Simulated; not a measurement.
## Run report: CH7BFNSi, molecular dynamics (part 1 of 2)

- system: CH7BFNSi, SMILES C[SiH](F)BN
- method: RKS BLYP-d3bjatm/6-31G*

The geometry comes from this level: PBE0-D4/def2-TZVP. Figures and captions count atoms from 1; the log counts them from 0 in places.

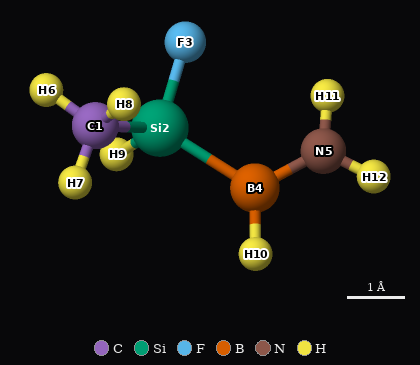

The input geometry (ball-and-stick view, seen at a tilt; atoms are numbered from 1 in the order of the input).

The input
```yaml
crystal:
  periodic: [false, false, false]
  atoms:
    - {symbol: C, position_ang: [-1.245101, 0.748419, 1.385449]}
    - {symbol: Si, position_ang: [0.127167, 0.833840, 0.125259]}
    - {symbol: F, position_ang: [1.539858, 0.810140, 0.924661]}
    - {symbol: B, position_ang: [0.161854, -0.700488, -1.175879]}
    - {symbol: N, position_ang: [1.290414, -1.502639, -1.213573]}
    - {symbol: H, position_ang: [-1.181163, 1.578443, 2.092832]}
    - {symbol: H, position_ang: [-2.215105, 0.805147, 0.882987]}
    - {symbol: H, position_ang: [-1.211358, -0.187713, 1.947563]}
    - {symbol: H, position_ang: [0.065565, 2.158615, -0.560544]}
    - {symbol: H, position_ang: [-0.742243, -0.962952, -1.920255]}
    - {symbol: H, position_ang: [2.091416, -1.345176, -0.622536]}
    - {symbol: H, position_ang: [1.395498, -2.290837, -1.831964]}
basis:
  gaussian: {orbitals: "6-31G*"}
hamiltonian: {xc: {name: BLYP}, dispersion: d3bjatm}
md: {timestep: 1 fs, n_steps: 20, ensemble: nvt_langevin, temperature: 300, initial_velocities: maxwell_boltzmann, friction: 0.01, seed: 165}
```

Hardware: 4 threads of AMD EPYC, 15 GiB of memory available, shared host.

Command:
```bash
dft run in.yaml --threads 4 --pin off --events-out ev --progress --plain --max-ram 10444MiB
```

Log
```
Functional definition: BLYP
  name "BLYP"
  cite "Becke, Phys. Rev. A 38, 3098 (1988) doi:10.1103/PhysRevA.38.3098"
  cite "Lee, Yang & Parr, Phys. Rev. B 37, 785 (1988) doi:10.1103/PhysRevB.37.785"
  parameter beta = 0.0042
  parameter a = 0.04918
  parameter b = 0.132
  parameter c = 0.2533
  parameter d = 0.349
  exchange = b88_x(beta = beta)
  correlation = lyp_c(a = a, b = b, c = c, d = d)
1134 factors; their error is unknown
mean field evaluation 1: about -13898.5043 eV, gradient 8.0e1 eV
mean field evaluation 2: about -13869.7657 eV, gradient 1.3e2 eV
mean field evaluation 4: about -13911.7016 eV, gradient 8.0e0 eV
mean field evaluation 8: about -13911.8508 eV, gradient 2.5e-1 eV
mean field evaluation 16: about -13911.7672 eV, gradient 1.9e-4 eV
mean field -13911.76722587 eV, -511.2480158162 hartree, gradient 4.4e-5 eV, S^2 0.000000; 0 other end points of the search recorded, 0 dependent functions left out
the calculation of the forces begins
reference -13911.76754830 eV, -511.2480276653 hartree; 24, 24 occupied and 69, 69 virtual orbitals, 1134 factors
md step     0: t =     0.00 fs  T =   275.0 K  F+E_penalty+E_count = -13912.25327566 eV  E_kin = 0.426558 eV  (27 SCF iters)
these checks for a lower state are left out or cut short: starts, cluster_reference, orbital_swaps, neighbouring_geometries, increment
1134 factors; their error is unknown
mean field -13911.73072127 eV, -511.2466742970 hartree, gradient 9.9e-6 eV, S^2 0.000000; 0 other end points of the search recorded, 0 dependent functions left out
[... from here on the field's lines of each further geometry are left out, up to the last ...]
md step     1: t =     1.00 fs  T =   238.7 K  F+E_penalty+E_count = -13912.21588528 eV  E_kin = 0.370213 eV  (31 SCF iters, 3 dispersion substeps)
md step     2: t =     2.00 fs  T =   225.2 K  F+E_penalty+E_count = -13912.18311964 eV  E_kin = 0.349382 eV  (31 SCF iters, 3 dispersion substeps)
md step     3: t =     3.00 fs  T =   224.5 K  F+E_penalty+E_count = -13912.17363275 eV  E_kin = 0.348195 eV  (31 SCF iters, 3 dispersion substeps)
md step     4: t =     4.00 fs  T =   213.7 K  F+E_penalty+E_count = -13912.15033842 eV  E_kin = 0.331431 eV  (32 SCF iters, 3 dispersion substeps)
md step     5: t =     5.00 fs  T =   183.0 K  F+E_penalty+E_count = -13912.10129999 eV  E_kin = 0.283927 eV  (32 SCF iters, 3 dispersion substeps)
md step     6: t =     6.00 fs  T =   170.7 K  F+E_penalty+E_count = -13912.06555802 eV  E_kin = 0.264730 eV  (31 SCF iters, 3 dispersion substeps)
md step     7: t =     7.00 fs  T =   170.5 K  F+E_penalty+E_count = -13912.06857977 eV  E_kin = 0.264467 eV  (32 SCF iters, 3 dispersion substeps)
md step     8: t =     8.00 fs  T =   196.3 K  F+E_penalty+E_count = -13912.08917486 eV  E_kin = 0.304434 eV  (31 SCF iters, 3 dispersion substeps)
md step     9: t =     9.00 fs  T =   198.9 K  F+E_penalty+E_count = -13912.09431988 eV  E_kin = 0.308541 eV  (32 SCF iters, 3 dispersion substeps)
md step    10: t =    10.00 fs  T =   192.4 K  F+E_penalty+E_count = -13912.08595179 eV  E_kin = 0.298413 eV  (31 SCF iters, 3 dispersion substeps)
md step    11: t =    11.00 fs  T =   195.5 K  F+E_penalty+E_count = -13912.08925521 eV  E_kin = 0.303264 eV  (32 SCF iters, 3 dispersion substeps)
md step    12: t =    12.00 fs  T =   191.1 K  F+E_penalty+E_count = -13912.08864188 eV  E_kin = 0.296478 eV  (31 SCF iters, 3 dispersion substeps)
md step    13: t =    13.00 fs  T =   173.4 K  F+E_penalty+E_count = -13912.06482045 eV  E_kin = 0.268949 eV  (31 SCF iters, 3 dispersion substeps)
md step    14: t =    14.00 fs  T =   159.1 K  F+E_penalty+E_count = -13912.03492520 eV  E_kin = 0.246711 eV  (32 SCF iters, 3 dispersion substeps)
md step    15: t =    15.00 fs  T =   154.4 K  F+E_penalty+E_count = -13912.02988339 eV  E_kin = 0.239464 eV  (32 SCF iters, 3 dispersion substeps)
md step    16: t =    16.00 fs  T =   181.2 K  F+E_penalty+E_count = -13912.04900193 eV  E_kin = 0.281130 eV  (30 SCF iters, 3 dispersion substeps)
md step    17: t =    17.00 fs  T =   210.6 K  F+E_penalty+E_count = -13912.06391861 eV  E_kin = 0.326603 eV  (30 SCF iters, 3 dispersion substeps)
md step    18: t =    18.00 fs  T =   209.6 K  F+E_penalty+E_count = -13912.06095008 eV  E_kin = 0.325173 eV  (32 SCF iters, 3 dispersion substeps)
md step    19: t =    19.00 fs  T =   205.6 K  F+E_penalty+E_count = -13912.05326043 eV  E_kin = 0.318947 eV  (32 SCF iters, 3 dispersion substeps)
the calculation of the forces begins
reference -13911.59341815 eV, -511.2416285004 hartree; 24, 24 occupied and 69, 69 virtual orbitals, 1134 factors
1134 factors; their error is unknown
mean field evaluation 192: about -13911.5931 eV, gradient 2.6e-3 eV
mean field -13911.59309305 eV, -511.2416165532 hartree, gradient 1.1e-5 eV, S^2 0.000000; 1 other end points of the search recorded, 0 dependent functions left out
the calculation of the forces begins
reference -13911.59341815 eV, -511.2416285004 hartree; 24, 24 occupied and 69, 69 virtual orbitals, 1134 factors
md step    20: t =    20.00 fs  T =   236.7 K  F+E_penalty+E_count = -13912.07751894 eV  E_kin = 0.367128 eV  (29 SCF iters, 3 dispersion substeps)
```

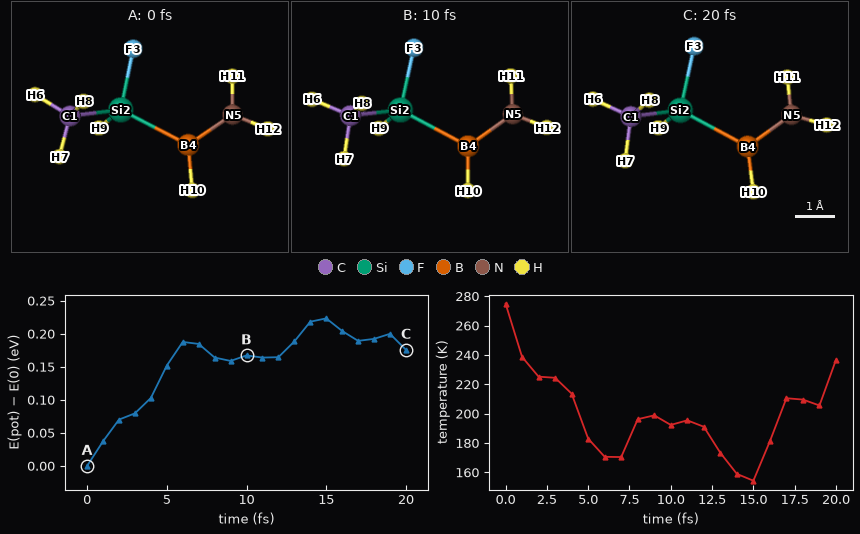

Frames of the molecular dynamics (ball-and-stick, seen at a tilt) above the curves, on which the letters mark them. The trajectory kept here has 21 frames over 20 fs. The temperature starts at 275 K, ranges from 154 to 275 K and averages 192 K over the second half. The potential energy ends 0.176 eV above its first value. After an unweighted best fit of the last frame on the first, the root-mean-square displacement is 0.11 Å.

```
Total energy: -13912.07784404 eV, -511.2594308233 hartree
Atom 0 at    -1.207330     0.681659     1.497125 Å, force    -0.598557     1.218033    -2.097161 eV/Å
Atom 1 at     0.145020     0.899984     0.112613 Å, force     0.390486    -0.461974     0.851920 eV/Å
Atom 2 at     1.653071     0.820318     0.899333 Å, force    -0.927606     0.076494    -0.678663 eV/Å
Atom 3 at     0.057631    -0.705534    -1.153296 Å, force    -0.042586     0.446834    -0.206582 eV/Å
Atom 4 at     1.214774    -1.480104    -1.224576 Å, force    -0.923247    -0.137758    -0.257674 eV/Å
Atom 5 at    -1.229601     1.559975     2.176481 Å, force    -0.031643    -0.532848     0.072851 eV/Å
Atom 6 at    -2.205737     0.651050     0.907679 Å, force     1.118956    -0.108728     0.974145 eV/Å
Atom 7 at    -1.010440    -0.271776     1.972134 Å, force    -0.160021    -0.332856     0.540291 eV/Å
Atom 8 at     0.067381     2.252280    -0.575484 Å, force    -0.011674    -0.189205     0.185881 eV/Å
Atom 9 at    -0.864036    -1.014711    -1.863758 Å, force    -0.110574     0.054567     0.105428 eV/Å
Atom 10 at     1.964798    -1.279795    -0.611475 Å, force     1.310202     0.256871     0.835816 eV/Å
Atom 11 at     1.313525    -2.365230    -1.704532 Å, force    -0.013736    -0.289430    -0.326254 eV/Å
Dipole moment:    -0.008920    -0.384311    -0.130556 e Å
```

Trajectory as extended XYZ (Å, eV, eV/Å), 21 frames, from step=0 to step=20
```
12
Properties=species:S:1:pos:R:3:forces:R:3 step=0 time_fs=0.0 energy=-13912.25328 temperature=275.0
C    -1.2451    0.7484    1.3854   -0.1029   0.0167   0.0140
Si    0.1272    0.8338    0.1253   -0.3474  -0.0987  -0.6042
F     1.5399    0.8101    0.9247    0.9137  -0.0424   0.4866
B     0.1619   -0.7005   -1.1759   -0.5167   0.3821   0.0390
N     1.2904   -1.5026   -1.2136   -0.0245  -0.0018  -0.0089
H    -1.1812    1.5784    2.0928   -0.0140   0.2406   0.2495
H    -2.2151    0.8051    0.8830   -0.3264   0.0129  -0.1238
H    -1.2114   -0.1877    1.9476   -0.0092  -0.2813   0.1912
H     0.0656    2.1586   -0.5605   -0.0674   0.2234  -0.1349
H    -0.7422   -0.9630   -1.9203   -0.0897  -0.0501  -0.0933
H     2.0914   -1.3452   -0.6225    0.4789   0.0902   0.3472
H     1.3955   -2.2908   -1.8320    0.1057  -0.4915  -0.3622
12
Properties=species:S:1:pos:R:3:forces:R:3 step=1 time_fs=1.0 energy=-13912.21588 temperature=238.7
C    -1.2423    0.7415    1.3880    0.2025   0.3658   0.4152
Si    0.1294    0.8389    0.1245   -0.4030  -0.0661  -0.5814
F     1.5418    0.8100    0.9216    0.9492  -0.0230   0.4789
B     0.1544   -0.7007   -1.1757   -0.2849   0.2791   0.0557
N     1.2918   -1.5028   -1.2154   -1.0814   0.0537  -0.5408
H    -1.1984    1.5594    2.1211    0.0073   0.2272  -0.0198
H    -2.1983    0.7871    0.8900   -0.7962   0.1188  -0.3943
H    -1.2396   -0.1723    1.9713    0.1506  -0.6551   0.2041
H     0.0636    2.1729   -0.5662   -0.0684   0.0606  -0.0308
H    -0.7568   -0.9636   -1.9126   -0.0447  -0.0534  -0.0943
H     2.0689   -1.3642   -0.6224    1.2670   0.2732   0.9389
H     1.3874   -2.2960   -1.8249    0.1018  -0.5807  -0.4313
12
Properties=species:S:1:pos:R:3:forces:R:3 step=2 time_fs=2.0 energy=-13912.18312 temperature=225.2
C    -1.2395    0.7353    1.3908    0.3738   0.6001   0.8720
Si    0.1313    0.8438    0.1233   -0.4347  -0.0115  -0.5468
F     1.5443    0.8097    0.9189    0.9511  -0.0008   0.4504
B     0.1475   -0.7005   -1.1758   -0.1338   0.1962   0.0684
N     1.2921   -1.5020   -1.2178   -1.2698   0.0127  -0.6595
H    -1.2181    1.5425    2.1512    0.0426   0.1530  -0.3362
H    -2.1858    0.7705    0.8940   -1.1191   0.2013  -0.5900
H    -1.2652   -0.1635    1.9927    0.2868  -0.8458   0.1374
H     0.0591    2.1874   -0.5733   -0.0592  -0.1062   0.0762
H    -0.7742   -0.9653   -1.9031    0.0320  -0.0480  -0.0822
H     2.0613   -1.3813   -0.6109    1.2572   0.3017   0.9425
H     1.3813   -2.3059   -1.8204    0.0732  -0.4525  -0.3322
12
Properties=species:S:1:pos:R:3:forces:R:3 step=3 time_fs=3.0 energy=-13912.17363 temperature=224.5
C    -1.2362    0.7298    1.3943    0.2068   0.5503   1.2536
Si    0.1328    0.8484    0.1219   -0.4383   0.0479  -0.5029
F     1.5474    0.8093    0.9168    0.9163   0.0211   0.3999
B     0.1411   -0.7006   -1.1766   -0.0455   0.1379   0.0882
N     1.2914   -1.5005   -1.2213   -0.6553  -0.1284  -0.3003
H    -1.2410    1.5286    2.1755    0.1016   0.1013  -0.5814
H    -2.1814    0.7549    0.8940   -1.1170   0.2444  -0.6237
H    -1.2888   -0.1640    2.0149    0.4152  -0.7441  -0.0778
H     0.0530    2.2026   -0.5796   -0.0437  -0.2700   0.1798
H    -0.7931   -0.9693   -1.8918    0.1214  -0.0347  -0.0676
H     2.0670   -1.3954   -0.5876    0.4993   0.2170   0.3284
H     1.3757   -2.3202   -1.8184    0.0393  -0.1426  -0.0963
12
Properties=species:S:1:pos:R:3:forces:R:3 step=4 time_fs=4.0 energy=-13912.15034 temperature=213.7
C    -1.2329    0.7250    1.3993   -0.3971   0.2670   1.3317
Si    0.1342    0.8528    0.1204   -0.4395   0.0873  -0.4535
F     1.5511    0.8088    0.9151    0.8588   0.0458   0.3394
B     0.1348   -0.7008   -1.1773    0.0298   0.0908   0.1270
N     1.2903   -1.4986   -1.2250    0.0949  -0.3738   0.1452
H    -1.2618    1.5185    2.1894    0.1498   0.1136  -0.6857
H    -2.1889    0.7402    0.8868   -0.6477   0.2624  -0.4026
H    -1.3110   -0.1721    2.0371    0.5401  -0.4449  -0.3766
H     0.0458    2.2165   -0.5862   -0.0241  -0.4143   0.2769
H    -0.8125   -0.9749   -1.8776    0.1986  -0.0230  -0.0671
H     2.0779   -1.4078   -0.5613   -0.3647   0.1492  -0.4102
H     1.3702   -2.3376   -1.8157    0.0013   0.2399   0.1754
12
Properties=species:S:1:pos:R:3:forces:R:3 step=5 time_fs=5.0 energy=-13912.10130 temperature=183.0
C    -1.2301    0.7205    1.4061   -1.1123  -0.0894   1.1442
Si    0.1354    0.8569    0.1183   -0.4256   0.0674  -0.3558
F     1.5553    0.8082    0.9134    0.7808   0.0697   0.2715
B     0.1289   -0.7010   -1.1782    0.1211   0.0675   0.2082
N     1.2891   -1.4968   -1.2284    0.5523  -0.5801   0.4597
H    -1.2783    1.5113    2.1964    0.1672   0.1508  -0.6901
H    -2.2022    0.7255    0.8729    0.0089   0.2739  -0.0407
H    -1.3267   -0.1864    2.0547    0.6375  -0.0932  -0.6544
H     0.0408    2.2252   -0.5923   -0.0124  -0.4875   0.3395
H    -0.8308   -0.9788   -1.8595    0.2307  -0.0294  -0.1092
H     2.0838   -1.4192   -0.5388   -0.9232   0.1404  -0.9248
H     1.3646   -2.3524   -1.8110   -0.0249   0.5100   0.3518
12
Properties=species:S:1:pos:R:3:forces:R:3 step=6 time_fs=6.0 energy=-13912.06556 temperature=170.7
C    -1.2280    0.7160    1.4144   -1.6462  -0.3432   0.7659
Si    0.1358    0.8612    0.1156   -0.3661  -0.0289  -0.1867
F     1.5602    0.8079    0.9118    0.6621   0.0907   0.1859
B     0.1236   -0.7014   -1.1788    0.2321   0.0759   0.3264
N     1.2880   -1.4953   -1.2312    0.5719  -0.6304   0.5720
H    -1.2912    1.5075    2.1980    0.1690   0.1885  -0.6163
H    -2.2152    0.7137    0.8584    0.5676   0.2707   0.3029
H    -1.3318   -0.2022    2.0635    0.6782   0.1610  -0.8003
H     0.0387    2.2273   -0.5959   -0.0131  -0.4679   0.3515
H    -0.8469   -0.9810   -1.8379    0.2054  -0.0554  -0.1966
H     2.0762   -1.4301   -0.5249   -1.0273   0.1842  -1.0739
H     1.3582   -2.3597   -1.8040   -0.0337   0.5548   0.3692
```

Time and hardware: the run behind this (12 atoms in its input) took 7.5 s of wall time on 4 threads of AMD EPYC 9R45. The machine was shared, and the program was a development build.
